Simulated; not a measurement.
# MgPd₃: crystal structure

MgPd₃ in the tetragonal space group I4/mmm; a = 3.909 Å and c = 15.612 Å. Cell and atoms were relaxed with PBEsol.

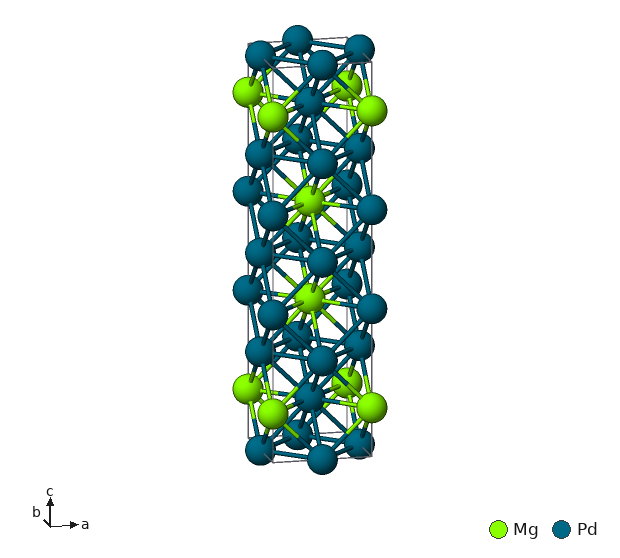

Thin lines mark the conventional cell.

Around each Mg lie twelve Pd, at the corners of a cuboctahedron, 2.75–2.78 Å away. Around each Pd lie eight Pd and four Mg, at the corners of a cuboctahedron, 2.75–2.78 Å away.

The conventional cell holds 4 formula units in 238.5 Å³, which makes a density of 9.57 g/cm³. Whether MgPd₃ takes this structure at room conditions isn't tested here.

The run (cell relaxation, PBEsol, MgPd3, 8 atoms, k-mesh 14×14×14, cutoff 420 eV) took 2.3 min on 8 threads of Arm Neoverse N1, shared host.
